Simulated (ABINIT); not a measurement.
# Infrared lines of RbCaH₃

RbCaH₃ in the cubic space group Pm3̄m; a = 4.397 Å. Zone-centre modes computed with LDA in ABINIT (a plane-wave cutoff of 844 eV and 6 × 6 × 6 k-points), at the computed lattice constants. Each line is drawn with a width of 8 cm⁻¹, chosen for the plot; the lines are those of transverse modes, and the longitudinal ones of polar modes lie higher.

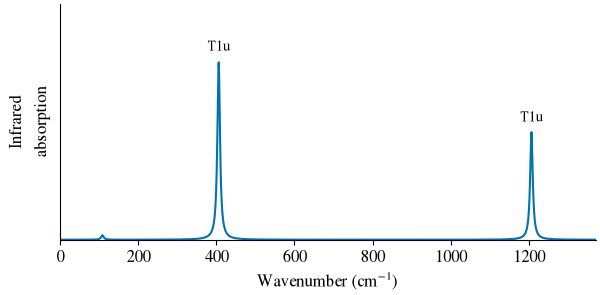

Of the 15 modes at the zone centre three are acoustic. The other 12 lie at four frequencies. In the infrared spectrum the T1u mode at 406.0 cm⁻¹ is the strongest. The vibrations raise the dielectric constant from 3.45 (electrons alone) to 11.87.

| frequency (cm⁻¹) | modes | symmetry | infrared (strongest = 100) |
| --- | --- | --- | --- |
| 108.4 | 3 | T1u | 2.5 |
| 349.7 | 3 | T2u | 0 |
| 406.0 | 3 | T1u | 100 |
| 1206.6 | 3 | T1u | 60 |

The run (ABINIT, zone-centre analysis, LDA, RbCaH3, 5 atoms, k-mesh 6×6×6, cutoff 31 Ha) took 0.49 s on 1 thread of Arm Neoverse V2, shared host. The earlier runs whose files it reads are not counted.
